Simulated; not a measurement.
# MoS2: convergence and level of theory in optics

Settings are changed, step by step, from a base run on MoS2.

Method: DFT, PBE, plane-wave PAW, default files, scalar-relativistic, independent-particle optical response without local fields.

## (1) Set-up

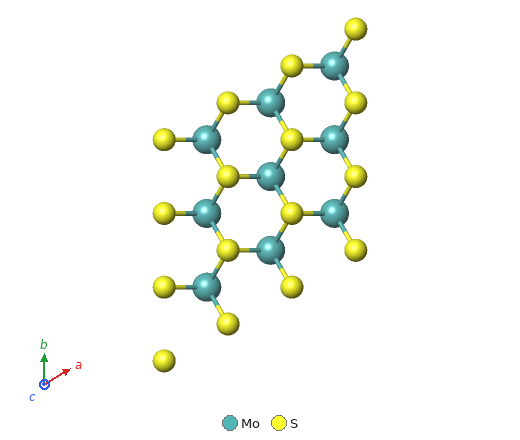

The cell as given, from above (molybdenum teal, sulfur yellow). 3×3×1 cells are drawn. Bonds to atoms that aren't drawn are left out. Some periodic images of atoms are drawn too.

The cell holds 3 atoms: 1 Mo and 2 S. Cell: a = 3.160 Å, b = 3.160 Å, c = 29.962 Å, α = 90.0°, β = 90.0°, γ = 60.0°. It derives from MoS2. One layer cut from layered MoS2. Vacuum lies along c. The height across the vacuum is the one that the program set for its solve, not the one typed.

Structure file:

```cif
data_structure
_symmetry_space_group_name_H-M 'P 1'
_symmetry_Int_Tables_number 1
_cell_length_a 3.1600
_cell_length_b 3.1600
_cell_length_c 29.9623
_cell_angle_alpha 90.000
_cell_angle_beta 90.000
_cell_angle_gamma 60.000
_cell_volume 259.11
loop_
_atom_site_label
_atom_site_type_symbol
_atom_site_fract_x
_atom_site_fract_y
_atom_site_fract_z
_atom_site_occupancy
Mo1 Mo 0.66667 0.66667 0.31852 1
S2 S 0.00000 0.00000 0.26700 1
S3 S 0.00000 0.00000 0.36984 1
```

## (2) Relaxation

The structure was built or cut out here, so it is relaxed before any spectrum is computed.

This step: DFT, PBE, plane-wave PAW, default files, scalar-relativistic, relaxation.

input.yaml reads:

```yaml
crystal:
  lattice:
    - [3.16, 0.0, 0.0]
    - [1.58, 2.73664028, 0.0]
    - [0.0, 0.0, 19.08115]
  atoms:
    - { symbol: Mo, position: [0.66666667, 0.66666667, 0.50016115] }
    - { symbol: S, position: [0.0, 0.0, 0.41926194] }
    - { symbol: S, position: [0.0, 0.0, 0.58073806] }
  periodic: [true, true, false]
kpoints:
  mp_grid: { grid: [10, 10, 1] }
scf:
  occupations: { method: fermi_dirac, width: 0.05 }
hamiltonian:
  xc: pbe
  pseudopotentials: { kind: paw }
output:
  forces: true
  stress: true
relax:
  f_tol: 0.02
  max_steps: 50
  cell: {}
```

Launch:

```bash
> dft run input.yaml --threads 4 --pin off --max-ram 8192MiB --backend cpu --events-out ev --progress --plain --runs-dir out
```

Numbers of over 12 decimals in the logs are rounded to 6 here.

The log of the run:

```text
[...]
cell:  # Å, volume = 263.1823 Å³
    - [3.184751, 1.8319246196097296e-18, 0]
    - [1.592375, 2.758075, 0]
    - [0, 0, 29.962300134276]
  atoms:
    - { symbol: Mo, position: [0.666667, 0.666667, 0.318453] }
    - { symbol: S, position: [-4.9343245492941374e-17, -4.9343245492941355e-17, 0.266298] }
    - { symbol: S, position: [-4.9343245492941374e-17, -4.9343245492941355e-17, 0.370610] }
[key lines of the parts left out:]
SCF converged after 8 iterations
Free energy (F): -6762.816055 eV
Fermi energy:    -5.065451 eV
P = ½ c Tr σ = -0.0059 N/m
```

Wall time 7.3 s (4 threads of Intel Xeon Platinum 8559C (Emerald Rapids), shared host); peak memory 0.56 GiB; 25 s of CPU time.

With the open boundary the program solves in a cell lengthened to 30.0 Å along the normal; volumes below are of that cell.

The steps of the relaxation:

```csv
step,energy less that of the first step (eV),largest force component (eV/Å),volume (Å³)
1,0.0000,0.6403,259.11
2,-0.0215,0.1577,261.96
3,-0.0231,0.0140,263.82
4,-0.0232,0.0013,263.18
5*,-0.0233,0.0013,263.18
```

Relaxation steps marked * repeat the geometry before them on a plane-wave basis chosen anew for their cell, so energy and pressure can jump there.

The run keeps the 6 symmetry operations that it works with, so distortions that break them were not tested.

```csv
cell as run,before,after,change
a (Å),3.160,3.185,+0.8 %
b (Å),3.160,3.185,+0.8 %
```

The atoms that moved most (Å, along periodic axes as changes of fractional coordinates times the final cell, across vacuum about the mean position):

```csv
atom,dx,dy,dz,length
S3,0.000,0.000,0.023,0.023
S2,0.000,0.000,-0.021,0.021
```

Final coordinates:

```cif
data_structure
_symmetry_space_group_name_H-M 'P 1'
_symmetry_Int_Tables_number 1
_cell_length_a 3.1848
_cell_length_b 3.1848
_cell_length_c 29.9623
_cell_angle_alpha 90.000
_cell_angle_beta 90.000
_cell_angle_gamma 60.000
_cell_volume 263.18
loop_
_atom_site_label
_atom_site_type_symbol
_atom_site_fract_x
_atom_site_fract_y
_atom_site_fract_z
_atom_site_occupancy
Mo1 Mo 0.66667 0.66667 0.31845 1
S2 S 0.00000 0.00000 0.26630 1
S3 S 0.00000 0.00000 0.37061 1
```

The relaxation ends with a largest force component of 0.0013 eV/Å.

## (3) Spectrum

The spectrum is a sum over vertical transitions between filled and empty bands at the fixed density, so many empty bands are needed.

This step: DFT, PBE, plane-wave PAW, default files, scalar-relativistic, independent-particle optical response without local fields.

input.yaml reads:

```yaml
crystal:
  lattice:
    - [3.1847507674, 0.0, 0.0]
    - [1.5923753837, 2.7580750693, 0.0]
    - [0.0, 0.0, 18.13]
  atoms:
    - { symbol: Mo, position: [0.6666666667, 0.6666666667, 0.4999990381] }
    - { symbol: S, position: [0.0, 0.0, 0.4138054324] }
    - { symbol: S, position: [0.0, 0.0, 0.5861945676] }
kpoints:
  mp_grid: { grid: [10, 10, 1] }
scf:
  occupations: { method: fixed }
hamiltonian:
  xc: pbe
  pseudopotentials: { kind: paw }
output:
  optics:
    e_range: [0, 12]
    de: 0.05
    sigma: 0.1
    nscf_kmesh: { grid: [18, 18, 1] }
    bands: { spectra_wanted_up_to: 12 }
```

The log of the run:

```text
[...]
Crystal: 3 atoms, lattice volume = 159.250 Å³
Basis set: ecut = 420 eV, 3121 PW (Γ)
Bands: 17, of which v1, the nominal top of the filled ones, is band 13 counted from 1 (12 counted from 0)
[...]
k-points: 14 of 100 (time reversal used)
[...]
SCF 1 converged in 9 iterations: F = -6762.816222 eV  dr2 = 3.70e-12
[...]
SCF converged after 9 iterations
Free energy (F): -6762.816222 eV
[...]
Fermi energy:    -0.497102 eV
[...]
(head of the table of spectra)
# eps_inf(xx yy zz) = 6.084312 6.084312 3.510320
# eps_inf_bands = all
# eps_inf_summed_bands(xx yy zz) = 6.056119 6.056119 3.483773
# eps_inf_completed(xx yy zz) = 6.084312 6.084312 3.510320
# k_sum = mesh_cells
# eps2_relative_error = 0.0008
# eps_inf_relative_error = 0.0039
# f_sum_n_eff(xx yy zz) = 19.218231 19.218231 19.416773 of n_electrons = 26.000000
# f_sum_n_eff_momentum_only(xx yy zz) = 20.675427 20.675427 20.838473
# n_bands = 38
# n_bands_set_by = photon_energy
# valid_up_to_ev = 15.150904
# evaluated_top_ev = 80.750000
# all_electron_strengths = true
# band_completion = completed
# lanczos_steps = 8
# wanted_up_to_ev = 12.000000
# change_inside_cells = 0.0007 (estimated)
```

The job ended after 15 s (4 threads; peak memory 0.94 GiB; 48 s of CPU time).

This step gave:

- static polarisability along x: 7.335 Å
- onset (0.5 % absorbance, or the direct gap if higher): 1.675 eV
- strongest absorbance peak: 2.850 eV
- peak absorbance: 29.41 %
- least direct gap on the mesh: 1.675 eV
- bands summed: 38
- spectra valid up to: 15.15 eV
- program's estimate of the k-sum error in Im epsilon: 0.08 %
- electrons in the f-sum: 19.22

The absorbance of the free sheet, E ∥ x or y has structure finer than the step of the table below, so its rows give means over 0.5 eV, whole bins alone (the curve runs from 0 to 12 eV). Peaks (eV: height): 2.85: 29.4, 4.35: 18.9, 6.25: 16.3, 7.70: 9.85, 10.75: 18.6.

The absorbance of the free sheet, E ∥ x or y by photon energy; means over each step:

```csv
photon energy (eV),"absorbance of the free sheet, E ∥ x or y (%)"
1.0,0
1.5,0.740
2.0,4.58
2.5,13.1
3.0,19.8
3.5,14.9
4.0,15.0
4.5,16.7
5.0,15.5
5.5,12.6
6.0,14.8
6.5,11.2
7.0,8.80
7.5,9.03
8.0,4.74
8.5,4.38
9.0,8.16
9.5,9.25
10.0,11.7
10.5,17.1
11.0,16.1
11.5,12.4
```

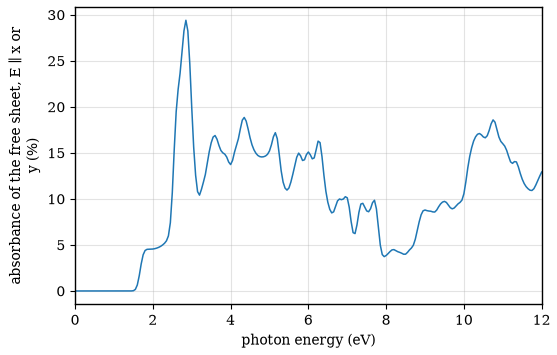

Absorbance of the free sheet, E ∥ x or y against photon energy.

## (4) Functional r2SCAN

r2SCAN is a meta-GGA; through the kinetic-energy density it tends to open gaps somewhat over a GGA.

This step: DFT, r2SCAN, plane-wave PAW, default files, scalar-relativistic, independent-particle optical response without local fields.

input.yaml: that of step 3 with these lines changed.

```diff
@@ -14,3 +14,3 @@
 hamiltonian:
-  xc: pbe
+  xc: r2scan
   pseudopotentials: { kind: paw }
```

The log of the run:

```text
[...]
Crystal: 3 atoms, lattice volume = 159.250 Å³
Basis set: ecut = 500 eV, 4057 PW (Γ), exchange–correlation on 96×96×540 points (64 copies of the dense FFT grid, shifted against one another)
Bands: 17, of which v1, the nominal top of the filled ones, is band 13 counted from 1 (12 counted from 0)
[...]
k-points: 14 of 100 (time reversal used)
[...]
SCF 1 converged in 11 iterations: F = -6782.118583 eV  dr2 = 1.58e-12
[...]
SCF converged after 11 iterations
Free energy (F): -6782.118583 eV
[...]
Fermi energy:    -0.664434 eV
[...]
(head of the table of spectra)
# eps_inf(xx yy zz) = 5.684522 5.684522 3.320285
# eps_inf_bands = all
# eps_inf_summed_bands(xx yy zz) = 5.655877 5.655877 3.292816
# eps_inf_completed(xx yy zz) = 5.684522 5.684522 3.320285
# k_sum = mesh_cells
# eps2_relative_error = 0.0008
# eps_inf_relative_error = 0.0039
# f_sum_n_eff(xx yy zz) = 20.052418 20.052418 20.248582 of n_electrons = 26.000000
# f_sum_n_eff_momentum_only(xx yy zz) = 19.529124 19.529124 19.688585
# n_bands = 37
# n_bands_set_by = photon_energy
# valid_up_to_ev = 15.508101
# evaluated_top_ev = 83.000000
# all_electron_strengths = true
# band_completion = completed
# lanczos_steps = 10
# wanted_up_to_ev = 12.000000
# change_inside_cells = 0.0011 (estimated)
```

Elapsed: 33 s, on 4 threads; peak memory 1.3 GiB; 1.7 min of CPU time.

Numbers from this step:

| Item | Value |
| --- | --- |
| static polarisability along x | 6.759 Å |
| onset (0.5 % absorbance, or the direct gap if higher) | 1.779 eV |
| strongest absorbance peak | 3.025 eV |
| peak absorbance | 30.81 % |
| least direct gap on the mesh | 1.779 eV |
| bands summed | 37 |
| spectra valid up to | 15.51 eV |
| electrons in the f-sum | 20.05 |

The absorbance of the free sheet has structure finer than the step of the table below, so its rows give means over 1 eV, whole bins alone (the curve runs from 0 to 12 eV). Peaks (eV: height): base run 2.9: 29.4, 4.3: 18.9, 6.2: 16.3, 7.7: 9.85, 10.8: 18.6; functional r2SCAN 3.0: 30.5, 4.7: 18.7, 6.5: 16.3, 11.4: 17.8.

The runs together. Table of absorbance of the free sheet by photon energy; means over each step:

```csv
photon energy (eV),base run (%),functional r2SCAN (%)
1,8.7e-4,0
2,4.25,3.46
3,18.2,17.0
4,16.1,14.0
5,14.6,16.0
6,14.0,13.8
7,8.87,10.5
8,5.69,7.56
9,7.54,4.08
10,12.4,9.23
11,15.7,15.1
```

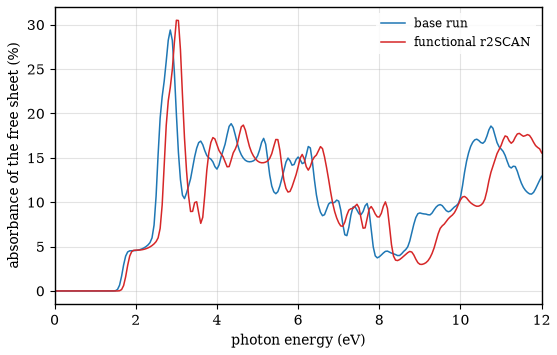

Absorbance of the free sheet against photon energy.

The static polarisability goes from 7.34 to 6.76 Å, the least direct gap goes from 1.68 to 1.78 eV, the onset goes from 1.68 to 1.78 eV and the strongest peak goes from 2.85 to 3.02 eV, at 2.2 times the base run's time.

## (5) Scissors of 0.5 eV

The gap is opened by hand; the transitions move up and the static response falls.

This step: DFT, PBE, plane-wave PAW, default files, scalar-relativistic, independent-particle optical response without local fields.

input.yaml: that of step 4 with these lines changed.

```diff
@@ -14,3 +14,3 @@
 hamiltonian:
-  xc: r2scan
+  xc: pbe
   pseudopotentials: { kind: paw }
@@ -21,2 +21,3 @@
     sigma: 0.1
+    scissors: 0.5
     nscf_kmesh: { grid: [18, 18, 1] }
```

The log of the run:

```text
[...]
Crystal: 3 atoms, lattice volume = 159.250 Å³
Basis set: ecut = 420 eV, 3121 PW (Γ)
Bands: 17, of which v1, the nominal top of the filled ones, is band 13 counted from 1 (12 counted from 0)
[...]
k-points: 14 of 100 (time reversal used)
[...]
SCF 1 converged in 9 iterations: F = -6762.816222 eV  dr2 = 3.70e-12
[...]
SCF converged after 9 iterations
Free energy (F): -6762.816222 eV
[...]
Fermi energy:    -0.497102 eV
[...]
(head of the table of spectra)
# eps_inf(xx yy zz) = 5.451170 5.451170 3.325088
# eps_inf_bands = all
# eps_inf_summed_bands(xx yy zz) = 5.421801 5.421801 3.297096
# eps_inf_completed(xx yy zz) = 5.451170 5.451170 3.325088
# k_sum = mesh_cells
# eps2_relative_error = 0.0008
# eps_inf_relative_error = 0.0039
# f_sum_n_eff(xx yy zz) = 19.140297 19.140297 19.321743 of n_electrons = 26.000000
# f_sum_n_eff_momentum_only(xx yy zz) = 20.564825 20.564825 20.734145
# n_bands = 37
# n_bands_set_by = photon_energy
# valid_up_to_ev = 15.419666
# evaluated_top_ev = 80.650000
# all_electron_strengths = true
# band_completion = completed
# lanczos_steps = 9
# wanted_up_to_ev = 12.000000
# change_inside_cells = 0.0009 (estimated)
```

Elapsed: 15 s, on 4 threads; peak memory 0.94 GiB; 48 s of CPU time.

Read-outs, printed or worked out from the files:

| Quantity | Value |
| --- | --- |
| static polarisability along x | 6.422 Å |
| onset (0.5 % absorbance, or the direct gap if higher) | 2.175 eV |
| strongest absorbance peak | 3.349 eV |
| peak absorbance | 32.49 % |
| least direct gap on the mesh | 2.175 eV |
| spectra valid up to | 15.42 eV |
| electrons in the f-sum | 19.14 |

The absorbance of the free sheet has structure finer than the step of the table below, so its rows give means over 1 eV, whole bins alone (the curve runs from 0 to 12 eV). Peaks (eV: height): base run 2.9: 29.4, 4.3: 18.9, 6.2: 16.3, 7.7: 9.85, 10.8: 18.6; scissors of 0.5 eV 3.4: 32.5, 4.8: 20.5, 6.8: 17.3, 11.2: 19.3.

The runs together. Absorbance of the free sheet against photon energy; means over each step:

```csv
photon energy (eV),base run (%),scissors of 0.5 eV (%)
1,8.7e-4,0
2,4.25,1.86
3,18.2,16.3
4,16.1,16.0
5,14.6,17.3
6,14.0,15.1
7,8.87,12.6
8,5.69,8.17
9,7.54,5.46
10,12.4,9.63
11,15.7,16.9
```

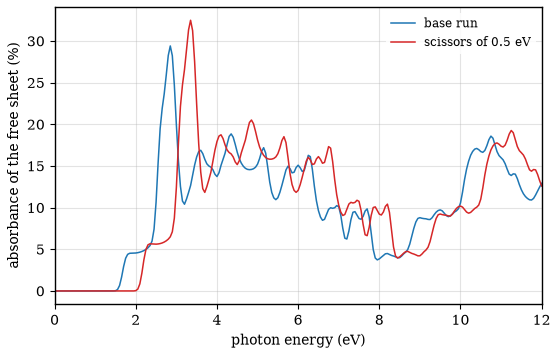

Absorbance of the free sheet against photon energy.

The static polarisability goes from 7.34 to 6.42 Å, the least direct gap goes from 1.68 to 2.18 eV, the onset goes from 1.68 to 2.18 eV and the strongest peak goes from 2.85 to 3.35 eV, at about the same cost.

## (6) A changed input

In this try the input is made faulty on purpose, to show what that does.

input.yaml: that of step 5 with these lines changed.

```diff
@@ -13,2 +13,3 @@
   occupations: { method: fixed }
+  max_iter: 60
 hamiltonian:
@@ -18,6 +19,5 @@
   optics:
-    e_range: [0, 12]
+    e_range: [-5, 10]
     de: 0.05
     sigma: 0.1
-    scissors: 0.5
     nscf_kmesh: { grid: [18, 18, 1] }
```

The log of the run:

```text
Error: invalid value for `output.optics.e_range`: [-5, 10] eV must have 0 ≤ e_min (photon energies)
```

Elapsed: 0.11 s, on 4 threads; peak memory 0.097 GiB.

The run ended with an error.

The program's message: “Error: invalid value for `output.optics.e_range`: [-5, 10] eV must have 0 ≤ e_min (photon energies)”

The change that led to it: output.optics.e_range = [-5, 10].

The cure is to go back to the base run's input.

## (7) Coarser mesh, 6×6×1

The spectrum is a sum over the zone, so the mesh is the first thing to converge.

input.yaml, the sections that differ from step 6:

```yaml
scf:
  occupations: { method: fixed }
output:
  optics:
    e_range: [0, 12]
    de: 0.05
    sigma: 0.1
    nscf_kmesh: { grid: [6, 6, 1] }
    bands: { spectra_wanted_up_to: 12 }
# crystal, kpoints, hamiltonian: as in step 6
```

The log of the run:

```text
[...]
Crystal: 3 atoms, lattice volume = 159.250 Å³
Basis set: ecut = 420 eV, 3121 PW (Γ)
Bands: 17, of which v1, the nominal top of the filled ones, is band 13 counted from 1 (12 counted from 0)
[...]
k-points: 14 of 100 (time reversal used)
[...]
SCF 1 converged in 9 iterations: F = -6762.816222 eV  dr2 = 3.70e-12
[...]
SCF converged after 9 iterations
Free energy (F): -6762.816222 eV
[...]
Fermi energy:    -0.497102 eV
[...]
(head of the table of spectra)
# eps_inf(xx yy zz) = 6.084638 6.084638 3.510536
# eps_inf_bands = all
# eps_inf_summed_bands(xx yy zz) = 6.056244 6.056244 3.483791
# eps_inf_completed(xx yy zz) = 6.084638 6.084638 3.510536
# k_sum = mesh_cells
# eps2_relative_error = 0.0023
# eps_inf_relative_error = 0.0040
# f_sum_n_eff(xx yy zz) = 19.214419 19.214419 19.416054 of n_electrons = 26.000000
# f_sum_n_eff_momentum_only(xx yy zz) = 20.672840 20.672840 20.842623
# n_bands = 38
# n_bands_set_by = photon_energy
# valid_up_to_ev = 15.193107
# evaluated_top_ev = 81.250000
# all_electron_strengths = true
# band_completion = completed
# lanczos_steps = 9
# wanted_up_to_ev = 12.000000
# change_inside_cells = 0.0025 (estimated)
```

It took 8.9 s on 4 threads; peak memory 0.72 GiB; 19 s of CPU time.

This step gave:

```
static polarisability along x                         : 7.336 Å
onset (0.5 % absorbance, or the direct gap if higher) : 1.675 eV
strongest absorbance peak                             : 2.850 eV
peak absorbance                                       : 29.40 %
least direct gap on the mesh                          : 1.675 eV
bands summed                                          : 38
spectra valid up to                                   : 15.19 eV
program's estimate of the k-sum error in Im epsilon   : 0.23 %
electrons in the f-sum                                : 19.21
```

(Continued in part 2 of 2.)

[Logs are printed without paths, hosts, clocks, repeated set-up lines and the standing remarks that a program may print on its own settings, such as how far it seeks lower states.]

[Hosts, paths, dates, database ids (printed as entryN), source tags and the programs' standing remarks are cut or masked in the printed files.]
